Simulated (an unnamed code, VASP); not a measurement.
**BaTiO3: VASP beside the unnamed code**

Aim: how closely do two programs agree when they are given the same cell, functional and k mesh? The cell comes out of the VASP series on this material, whose earlier steps may have relaxed, scaled or displaced it; both programs get it as it stands.

Method: plane waves, with VASP 6.6.1 beside it; band structure at PBEsol and single point at PBEsol, in the unnamed code.

### 1. Starting point

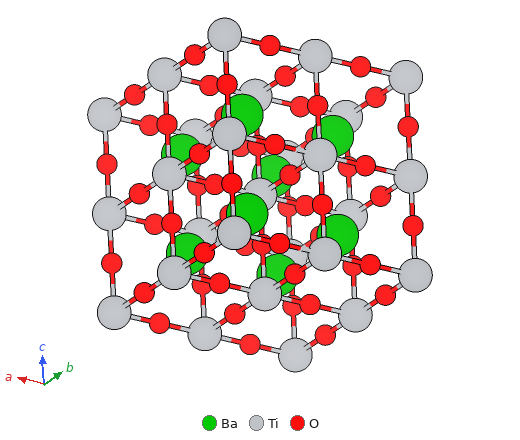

Start, viewed from a free direction; barium green, titanium light grey, oxygen red. 2×2×2 cells are drawn. Some periodic images of atoms are drawn too.

### 2. The unnamed code: band structure, PBEsol

The unnamed code runs on its default PAW (the set named soft_2) files.

Levels along a path test the potential and the projectors away from the mesh points.

Contents of input.yaml:

```yaml
crystal:
  lattice:
    - [3.9843571932, 0.0, 0.0]
    - [0.0, 3.9843571932, 0.0]
    - [0.0, 0.0, 3.9843571932]
  atoms:
    - { symbol: Ba, position: [0.5, 0.5, 0.5] }
    - { symbol: Ti, position: [0.0, 0.0, 0.0] }
    - { symbol: O, position: [0.5, 0.0, 0.0] }
    - { symbol: O, position: [0.0, 0.5, 0.0] }
    - { symbol: O, position: [0.0, 0.0, 0.5] }
hamiltonian:
  xc: pbesol
  pseudopotentials: { kind: paw }
kpoints:
  mp_grid: { grid: [5, 5, 5] }
  band_path:
    path:
      - [0.0, 0.0, 0.0]
      - [0.0, 0.1, 0.0]
      - [0.0, 0.2, 0.0]
      - [0.0, 0.3, 0.0]
      - [0.0, 0.43333, 0.0]
      - [0.0, 0.5, 0.0]
      - [0.1, 0.5, 0.0]
      - [0.2, 0.5, 0.0]
      - [0.33333, 0.5, 0.0]
      - [0.43333, 0.5, 0.0]
      - [0.5, 0.5, 0.0]
      - [0.36667, 0.36667, 0.0]
      - [0.26667, 0.26667, 0.0]
      - [0.16667, 0.16667, 0.0]
      - [0.06667, 0.06667, 0.0]
      - [0.03333, 0.03333, 0.03333]
      - [0.13333, 0.13333, 0.13333]
      - [0.23333, 0.23333, 0.23333]
      - [0.33333, 0.33333, 0.33333]
      - [0.46667, 0.46667, 0.46667]
      - [0.5, 0.5, 0.5]
      - [0.46667, 0.5, 0.46667]
      - [0.36667, 0.5, 0.36667]
      - [0.23333, 0.5, 0.23333]
      - [0.13333, 0.5, 0.13333]
      - [0.03333, 0.5, 0.03333]
      - [0.5, 0.5, 0.03333]
      - [0.5, 0.5, 0.16667]
      - [0.5, 0.5, 0.26667]
      - [0.5, 0.5, 0.36667]
      - [0.5, 0.5, 0.5]
    npoints: 1
scf:
  occupations: { method: gaussian, width: 0.05 }
  n_extra_bands: 8
output:
  forces: true
  stress: true
  eigenvalues: true
  write_density: true
  write_potential: true
  elf: true
  volumetric_format: npy
```

Command:

```
$ dft run input.yaml --threads 2 --pin off --max-ram 4608MiB --backend cpu --events-out ev --progress --plain --runs-dir out
```

Numbers of over 12 decimals in the logs are rounded to 6 here.

Log:

```text
scf.n_extra_bands = 8 over 20 filled bands (N_el = 40.0): the run solves 28 bands
Engine: dft, aarch64-unknown-linux-gnu
Pseudopotentials: kind: paw
Pseudopotential: Ba, paw, valence charge 10, recommended cutoff 420 eV (normal), Ba.paw
Pseudopotential: Ti, paw, valence charge 12, recommended cutoff 420 eV (normal), Ti.paw
Pseudopotential: O, paw, valence charge 6, recommended cutoff 420 eV (normal), O.paw
Functional definition: PBEsol
  exchange = pbesol_x
  correlation = pbesol_c
Crystal: 5 atoms, lattice volume = 63.252 Å³
Basis set: ecut = 420 eV, 1237 PW (Γ), exchange–correlation on 54×54×54 points (8 copies of the dense FFT grid, shifted against one another)
Bands: 28, of which v1, the nominal top of the filled ones, is band 20 counted from 1 (19 counted from 0)
Symmetry: 48 space group operations
Space group: Pm-3m (ITA 221), of the structure as read, at distance tolerance 4.0e-5 Å
k-points: 10 of 125
Non-local potential: Ba, projectors of the file, l = 0: 3, l = 1: 2, l = 2: 2, l = 3: 2
Non-local potential: Ti, projectors of the file, l = 0: 3, l = 1: 2, l = 2: 3, l = 3: 1
Non-local potential: O, projectors of the file, l = 0: 2, l = 1: 2, l = 2: 1
PAW form: soft (Blöchl's): semilocal exchange-correlation on the pseudo side does not see the compensation charge
PAW frozen core: Ba, regenerated for the run's functional, and the local potential with it (the file was generated under x = pbe(κ = 0.804, μ = 0.219515), c = pbe(β = 0.066725))
PAW frozen core: Ti, regenerated for the run's functional, and the local potential with it (the file was generated under x = pbe(κ = 0.804, μ = 0.219515), c = pbe(β = 0.066725))
PAW frozen core: O, regenerated for the run's functional, and the local potential with it (the file was generated under x = pbe(κ = 0.804, μ = 0.219515), c = pbe(β = 0.066725))
PAW one-centre angular grid: Ba, 194 points (default); XC on 64 Gauss nodes
PAW one-centre angular grid: Ti, 590 points (default); XC on 64 Gauss nodes
PAW one-centre angular grid: O, 110 points (default); XC on 64 Gauss nodes
Initial density: superposition of atomic densities (neutral atoms: chi_scale 0, normalization atom), corrected by the library's trained network
Initial wavefunctions: pseudopotential atomic-orbital guess
Functional: x = pbesol(κ = 0.804, μ = 0.123457), c = pbesol(β = 0.046)
SCF iter   1: F=—  HF=-10027.488478 eV  |F-HF|=—  |Δ(HF+E_count)|=         —  Δρ=1.67e-2  dr2=1.50e-1  ethr=1.77e-3  ⟨swp⟩=6.6  Hψ=1457  notcnv=0  defer=1
preconditioner: auto → Resta (q_TF=auto, 2.528 Å⁻¹)  ε∞=5.0  [insulator: Δε(μ)=1.694 eV  Ē_g=13.181 eV  σ=0.050 eV  W_gap=1.00  n_scr=18 (ndim 8)  ℏωp=26.4 eV  f_vac=0.000  D(μ)=0.00/eV (n_scr^D=0)  ε∞_Penn≈5.0]
SCF iter   2: F=—  HF=-10027.458156 eV  |F-HF|=—  |Δ(HF+E_count)|=   3.03e-2  Δρ=5.29e-3  dr2=2.00e-2  ethr=3.76e-4  ⟨swp⟩=2.5  Hψ=507  notcnv=0  defer=26
SCF iter   3: F=—  HF=-10027.455253 eV  |F-HF|=—  |Δ(HF+E_count)|=   2.90e-3  Δρ=1.39e-3  dr2=1.45e-3  ethr=4.99e-5  ⟨swp⟩=2.3  Hψ=361  notcnv=0  defer=26
SCF iter   4: F=—  HF=-10027.455062 eV  |F-HF|=—  |Δ(HF+E_count)|=   1.91e-4  Δρ=1.55e-4  dr2=1.53e-5  ethr=3.62e-6  ⟨swp⟩=1.6  Hψ=325  notcnv=0  defer=26
SCF iter   5: F=—  HF=-10027.455333 eV  |F-HF|=—  |Δ(HF+E_count)|=   2.71e-4  Δρ=3.58e-5  dr2=6.44e-7  ethr=3.82e-8  ⟨swp⟩=2.0  Hψ=451  notcnv=0  defer=26
SCF iter   6: F=-10027.455334 eV  HF=-10027.455334 eV  |F-HF|=1.20e-8  |Δ(HF+E_count)|=   1.05e-7  Δρ=4.98e-6  dr2=1.49e-8  ethr=2.50e-10  ⟨swp⟩=14.1  Hψ=2354  notcnv=0
SCF 1 converged in 6 iterations: F = -10027.455334 eV  dr2 = 1.49e-8
  greatest PAW one-centre occupation: 0.999 electrons in one spin orbital (limit 2), on the Ti atom at site 1 (counted from 0), in its partial waves of l = 0
NSCF: frozen V_eff on 31 k-points
SCF converged after 6 iterations
Free energy (F): -10027.455334 eV
Harris-Foulkes:  -10027.455334 eV  (|F-HF|=1.20e-8)
Internal energy: -10027.455334 eV  (E = F + TS)
E sigma→0 (E₀):  -10027.455334 eV
Fermi energy:    11.202964 eV
--- Per-component energies (eV) ---
  E_band       = -136.115907
  E_kinetic    = 967.936230
  E_local      = -2073.530997  (includes V_loc(G=0)·N_el)
  E_nonlocal   = 206.846527
  E_hartree    = 807.657852
  E_xc         = -486.385760
  E_vxc        = -543.282670  (∫ρ·V_xc dr)
  E_paw        = -6616.667742  (= ΣΔE_a)
  E_vpaw       = -309.411471  (= ΣTr[D̂ρ^β])
  E_aug_tail   = 0.007506  (compensation charges beyond the density's cutoff)
  E_ewald      = -2833.715629
  E_core_change = 0.396681  (= ΣΔE_core)
  E_smearing   = -0.000000  (= −TS)
  E_closure    = -0.000000  (closes the sum)
  Σ components = -10027.455334   (vs F -10027.455334, Δ=0.00e0)
--- Forces (eV/Å), atoms counted from 1 ---
  atom   1  Ba     0.00000000     0.00000000     0.00000000
  atom   2  Ti    -0.00000000    -0.00000000     0.00000000
  atom   3  O      0.00000000    -0.00000000     0.00000000
  atom   4  O      0.00000000    -0.00000000    -0.00000000
  atom   5  O      0.00000000    -0.00000000    -0.00000000
  max |Σ_I F_I| component: 2.39e-29 eV/Å
--- Stress (GPa, compression-positive) ---
       -1.920167       0.000000       0.000000
        0.000000      -1.920167       0.000000
        0.000000       0.000000      -1.920167
  P = ⅓ Tr σ = -1.9202 GPa (-19.202 kbar)
--- Band table (eV; the first three rows and the last of 10) ---
  k-point 0: bands = [... 16 lower, 9.2016, 10.2632, 10.2632, 10.2632, 12.1427, 12.1427, 12.1427, 14.4498, ... 4 higher]
  k-point 1: bands = [... 16 lower, 8.8932, 9.4220, 10.0119, 10.0119, 12.1892, 12.8640, 12.8640, 14.4525, ... 4 higher]
  k-point 2: bands = [... 16 lower, 8.5328, 8.5328, 9.7183, 9.7183, 12.2673, 13.8048, 13.8048, 14.4557, ... 4 higher]
  k-point 9: bands = [... 16 lower, 7.9779, 10.0963, 10.0963, 10.2300, 14.4666, 14.4666, 14.4694, 17.5226, ... 4 higher]
```

Wall time 4.4 s (2 threads of Arm Neoverse N1, shared host); peak memory 0.32 GiB; 5.7 s of CPU time.

### 3. VASP: band structure, PBEsol

The same cell, functional, mesh and smearing now go to VASP, with its own data sets and cutoff.

Lines of VASP's logs that name or quote its potential files are left out.

Contents of INCAR:

```
SYSTEM = BaTiO3
PREC = Accurate
ENCUT = 520
EDIFF = 1E-06
NELM = 100
ISMEAR = 0
SIGMA = 0.05
LREAL = .FALSE.
ALGO = Normal
GGA = PS
NBANDS = 35
LASPH = .TRUE.
LORBIT = 11
LWAVE = .FALSE.
LCHARG = .FALSE.
KPAR = 4
```

Contents of POSCAR:

```
BaTiO3
1.0
    3.9843571932      0.0000000000      0.0000000000
    0.0000000000      3.9843571932      0.0000000000
    0.0000000000      0.0000000000      3.9843571932
Ba Ti O
1 1 3
Direct
    0.5000000000      0.5000000000      0.5000000000
    0.0000000000      0.0000000000      0.0000000000
    0.5000000000      0.0000000000      0.0000000000
    0.0000000000      0.5000000000      0.0000000000
    0.0000000000      0.0000000000      0.5000000000
```

Contents of KPOINTS:

```
Automatic mesh
0
Gamma
5 5 5
0 0 0
```

Contents of KPOINTS_OPT:

```
Line mode
16
Line-mode
Reciprocal
  0.00000000   0.00000000   0.00000000 GAMMA
  0.00000000   0.50000000   0.00000000 X

  0.00000000   0.50000000   0.00000000 X
  0.50000000   0.50000000   0.00000000 M

  0.50000000   0.50000000   0.00000000 M
  0.00000000   0.00000000   0.00000000 GAMMA

  0.00000000   0.00000000   0.00000000 GAMMA
  0.50000000   0.50000000   0.50000000 R

  0.50000000   0.50000000   0.50000000 R
  0.00000000   0.50000000   0.00000000 X

  0.50000000   0.50000000   0.00000000 M
  0.50000000   0.50000000   0.50000000 R
```

The projector-augmented-wave data sets are Ba_sv, Ti_sv and O (PBE family, release 64).

Command:

```
$ mpirun -np 4 vasp_std
```

Log:

```text
[banner, memory and clock lines left out]
running    4 mpi-ranks, on    1 nodes
 distrk:  each k-point on    1 cores,    4 groups
 distr:  one band on    1 cores,    1 groups

 POSCAR found type information on POSCAR BaTiO
 POSCAR found :  3 types and       5 ions
|                                                                             |
|               ----> ADVICE to this user running VASP <----                  |
|                                                                             |
|     You enforced a specific xc type in the INCAR file but a different       |
|     [... a line on the potential file left out ...]
|     I HOPE YOU KNOW WHAT YOU ARE DOING!                                     |
|                                                                             |

 LDA part: xc-table for (Slater+PW92), standard interpolation
 POSCAR, INCAR and KPOINTS ok, starting setup
 FFT: planning ... GRIDC
 FFT: planning ... GRID_SOFT
 FFT: planning ... GRID
 WAVECAR not read
 entering main loop
       N       E                     dE             d eps       ncg     rms          rms(c)
DAV:   1     0.381221845149E+03    0.38122E+03   -0.19557E+04   700   0.122E+03
DAV:   2    -0.143559760909E+02   -0.39558E+03   -0.36535E+03   762   0.343E+02
DAV:   3    -0.507141683578E+02   -0.36358E+02   -0.35788E+02   835   0.108E+02
DAV:   4    -0.522501608044E+02   -0.15360E+01   -0.15278E+01  1013   0.192E+01
DAV:   5    -0.522784856221E+02   -0.28325E-01   -0.28317E-01   890   0.246E+00    0.228E+01
DAV:   6    -0.425088192345E+02    0.97697E+01   -0.28141E+01   843   0.520E+01    0.982E+00
DAV:   7    -0.421419010368E+02    0.36692E+00   -0.53357E+00   867   0.171E+01    0.693E+00
DAV:   8    -0.419989170578E+02    0.14298E+00   -0.91945E-01   905   0.828E+00    0.238E+00
DAV:   9    -0.420275497322E+02   -0.28633E-01   -0.15842E-01   845   0.229E+00    0.199E+00
DAV:  10    -0.419798808065E+02    0.47669E-01   -0.18454E-01   747   0.384E+00    0.240E-01
DAV:  11    -0.419787454559E+02    0.11354E-02   -0.11774E-02   824   0.104E+00    0.227E-01
DAV:  12    -0.419785352160E+02    0.21024E-03   -0.16053E-03   919   0.332E-01    0.402E-02
DAV:  13    -0.419785318551E+02    0.33609E-05   -0.22289E-04   885   0.132E-01    0.352E-02
DAV:  14    -0.419785215727E+02    0.10282E-04   -0.40663E-05   839   0.549E-02    0.569E-03
DAV:  15    -0.419785215196E+02    0.53093E-07   -0.28673E-06   817   0.141E-02
   1 F= -.41978522E+02 E0= -.41978522E+02  d E =-.683089E-31
 Start KPOINTS_OPT (optional k-point list driver)
k-point batch [1-10\96]
       N       E                     dE             ncg
DAV:   1     0.599765531877E+02   -0.21122E+04      700
DAV:   2    -0.355979894567E+04   -0.36198E+04      772
DAV:   3    -0.388557886883E+04   -0.32578E+03      858
DAV:   4    -0.389708540637E+04   -0.11507E+02      984
DAV:   5    -0.389737710277E+04   -0.29170E+00      808
DAV:   6    -0.389738372778E+04   -0.66250E-02      876
DAV:   7    -0.389738393016E+04   -0.20238E-03      858
DAV:   8    -0.389738393704E+04   -0.68823E-05      774
DAV:   9    -0.389738393727E+04   -0.22960E-06      639
[...]
k-point batch [91-96\96]
       N       E                     dE             ncg
DAV:   1     0.571192003289E+04   -0.90869E+04      420
DAV:   2     0.336608665292E+04   -0.23458E+04      460
DAV:   3     0.314285892673E+04   -0.22323E+03      531
DAV:   4     0.313228956327E+04   -0.10569E+02      624
DAV:   5     0.313214262356E+04   -0.14694E+00      496
DAV:   6     0.313213866716E+04   -0.39564E-02      559
DAV:   7     0.313213856943E+04   -0.97731E-04      501
DAV:   8     0.313213856574E+04   -0.36851E-05      447
DAV:   9     0.313213856563E+04   -0.11501E-06      376
```

Parts of OUTCAR (step 3):

```text
ion  position               nearest neighbor table
   1  0.500  0.500  0.500-   3 2.82   4 2.82   5 2.82   3 2.82   4 2.82   3 2.82   5 2.82   3 2.82
                             4 2.82   5 2.82   4 2.82   5 2.82   2 3.45   2 3.45   2 3.45   2 3.45
   2  0.000  0.000  0.000-   3 1.99   4 1.99   5 1.99   5 1.99   4 1.99   3 1.99   1 3.45   1 3.45
                             1 3.45   1 3.45   1 3.45   1 3.45   1 3.45   1 3.45
   3  0.500  0.000  0.000-   2 1.99   2 1.99   1 2.82   1 2.82   1 2.82   1 2.82
   4  0.000  0.500  0.000-   2 1.99   2 1.99   1 2.82   1 2.82   1 2.82   1 2.82
   5  0.000  0.000  0.500-   2 1.99   2 1.99   1 2.82   1 2.82   1 2.82   1 2.82

  LATTYP: Found a simple cubic cell.
 ALAT       =     3.9843571932

 Subroutine GETGRP returns: Found 48 space group operations
 (whereof 48 operations were pure point group operations)

The static configuration has the point symmetry O_h .

 Found     10 irreducible k-points:

   k-points           NKPTS =     10   k-points in BZ     NKDIM =     10   number of bands    NBANDS=     35

   dimension x,y,z NGX =    30 NGY =   30 NGZ =   30
   dimension x,y,z NGXF=    60 NGYF=   60 NGZF=   60

   ENCUT  =  520.0 eV  38.22 Ry    6.18 a.u.   7.41  7.41  7.41*2*pi/ulx,y,z

   NELECT =      40.0000    total number of electrons

 k-points in reciprocal lattice and weights: Automatic mesh
   0.00000000  0.00000000  0.00000000       0.008
   0.20000000  0.00000000  0.00000000       0.048
   0.40000000  0.00000000  0.00000000       0.048
   0.20000000  0.20000000  0.00000000       0.096
   0.40000000  0.20000000  0.00000000       0.192
   0.40000000  0.40000000  0.00000000       0.096
   0.20000000  0.20000000  0.20000000       0.064
   0.40000000  0.20000000  0.20000000       0.192
   0.40000000  0.40000000  0.20000000       0.192
   0.40000000  0.40000000  0.40000000       0.064

 average (electrostatic) potential at core
       1 -32.5942       2 -76.6435       3 -69.5813       4 -69.5813       5 -69.5813

 E-fermi :   4.0819

 k-point     1 :       0.0000    0.0000    0.0000
  band No.  band energies     occupation
    ...
     16       2.6660      2.00000
     17       2.6660      2.00000
     18       3.6666      2.00000
     19       3.6666      2.00000
     20       3.6666      2.00000
     21       5.5182      0.00000
     22       5.5182      0.00000
     23       5.5182      0.00000
     24       7.8220      0.00000
     25       7.8220      0.00000
    ...

 k-point     2 :       0.2000    0.0000    0.0000
  band No.  band energies     occupation
    ...
     16       2.2771      2.00000
     17       2.3217      2.00000
     18       2.8189      2.00000
     19       3.4143      2.00000
     20       3.4143      2.00000
     21       5.5758      0.00000
     22       6.2532      0.00000
     23       6.2532      0.00000
     24       7.8262      0.00000
     25       8.7396      0.00000
    ...

 k-point     3 :       0.4000    0.0000    0.0000
  band No.  band energies     occupation
    ...
     16       1.9121      2.00000
     17       1.9568      2.00000
     18       1.9568      2.00000
     19       3.1187      2.00000
     20       3.1187      2.00000
     21       5.6733      0.00000
     22       7.2010      0.00000
     23       7.2010      0.00000
     24       7.8307      0.00000
     25       9.7375      0.00000
    ...

  Total        0.0020016      0.0020016      0.0020016     -0.0000000      0.0000000     -0.0000000
  in kB        0.0506997      0.0506997      0.0506997     -0.0000000      0.0000000     -0.0000000
  external PRESSURE =       0.0506997 kB  Pullay stress =       0.0000000 kB

  energy-cutoff  :      520.00
  volume of cell :       63.25
      direct lattice vectors                 reciprocal lattice vectors
     3.984357193  0.000000000  0.000000000     0.250981514  0.000000000  0.000000000
     0.000000000  3.984357193  0.000000000     0.000000000  0.250981514  0.000000000
     0.000000000  0.000000000  3.984357193     0.000000000  0.000000000  0.250981514

 POSITION                                       TOTAL-FORCE (eV/Angst)
 -----------------------------------------------------------------------------------
      1.99218      1.99218      1.99218         0.000000      0.000000      0.000000
      0.00000      0.00000      0.00000         0.000000      0.000000      0.000000
      1.99218      0.00000      0.00000         0.000000      0.000000      0.000000
      0.00000      1.99218      0.00000         0.000000      0.000000      0.000000
      0.00000      0.00000      1.99218         0.000000      0.000000      0.000000
 -----------------------------------------------------------------------------------
    total drift:                               -0.000000     -0.000000      0.000000

  FREE ENERGIE OF THE ION-ELECTRON SYSTEM (eV)
  ---------------------------------------------------
  free  energy   TOTEN  =       -41.9785215196 eV

  energy  without entropy=      -41.9785215196  energy(sigma->0) =      -41.97852152

 total charge
# of ion       s       p       d       tot
------------------------------------------
    1        2.004   5.636   0.347   7.987
    2        2.216   6.284   1.721  10.220
    3        1.559   3.453   0.000   5.012
    4        1.559   3.453   0.000   5.012
    5        1.559   3.453   0.000   5.012
--------------------------------------------------
tot          8.898  22.279   2.067  33.244

[... 3 further parts left out ...]
```

This run has no spin polarisation, although Ti can carry a moment. Harder data sets than Ba_sv exist (the GW ones), and pressures, volumes and forces can shift noticeably with them.

### 4. Side by side

Known differences besides the PAW data sets themselves: the cutoff is 420 eV in the unnamed code and 520 eV in VASP; the unnamed code makes its cores anew for this functional, VASP keeps those of its PBE data sets. Total energies have different zeros and are not compared.

Compared:

```
                     quantity  unnamed  VASP  difference
               pressure (GPa)   -1.92   0.01       -1.93
gap over the path points (eV)   1.790  1.721      +0.069
```

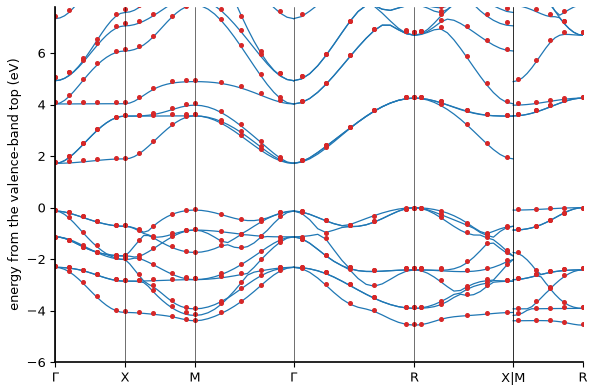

Bands from VASP (lines) and levels from the unnamed code (dots). Dots without a line are higher empty bands that the VASP plot leaves out.

Levels at points of the path, from each program's valence-band top (eV; 4 filled, then empty):

```
k (reciprocal lattice)                                 unnamed                                    VASP
     0.000 0.000 0.000  -1.15 -0.09 -0.09 -0.09 1.79 1.79 1.79  -1.13 -0.13 -0.13 -0.13 1.72 1.72 1.72
     0.000 0.100 0.000  -1.24 -0.36 -0.17 -0.17 1.80 2.01 2.01  -1.23 -0.41 -0.21 -0.21 1.74 1.95 1.95
     0.000 0.200 0.000  -1.46 -0.93 -0.34 -0.34 1.84 2.51 2.51  -1.48 -0.98 -0.38 -0.38 1.78 2.46 2.46
     0.000 0.300 0.000  -1.70 -1.47 -0.51 -0.51 1.88 3.05 3.05  -1.73 -1.52 -0.56 -0.56 1.83 3.00 3.00
     0.000 0.433 0.000  -1.84 -1.84 -0.66 -0.66 1.92 3.53 3.53  -1.86 -1.86 -0.70 -0.70 1.89 3.49 3.49
     0.000 0.500 0.000  -1.85 -1.85 -0.68 -0.68 1.93 3.60 3.60  -1.87 -1.87 -0.72 -0.72 1.89 3.55 3.55
     0.100 0.500 0.000  -1.84 -1.24 -0.86 -0.82 2.13 3.60 3.61  -1.90 -1.28 -0.90 -0.86 2.09 3.55 3.56
     0.200 0.500 0.000  -1.55 -1.12 -1.08 -0.69 2.59 3.61 3.67  -1.60 -1.16 -1.13 -0.73 2.54 3.56 3.61
     0.333 0.500 0.000  -1.50 -1.10 -1.00 -0.23 3.24 3.62 3.86  -1.54 -1.14 -1.04 -0.27 3.19 3.56 3.80
     0.433 0.500 0.000  -1.67 -0.88 -0.86 -0.08 3.56 3.62 4.01  -1.71 -0.92 -0.90 -0.12 3.50 3.56 3.94
```

Among the levels compared (up to four filled and three empty ones at each point), filled levels agree within 72 meV and empty ones within 69 meV. The unnamed code's pressure holds a Pulay correction of 0.60 GPa; VASP's holds none.

[end of part 1 of 2]

[Lines on the potential files, build, host, timing and source positions are cut from VASP's logs without a mark.]

[Logs are printed without paths, hosts, clocks, repeated set-up lines and the standing remarks that a program may print on its own settings, such as how far it seeks lower states.]

[Hosts, paths, dates, database ids (printed as entryN), source tags and the programs' standing remarks are cut or masked in the printed files.]
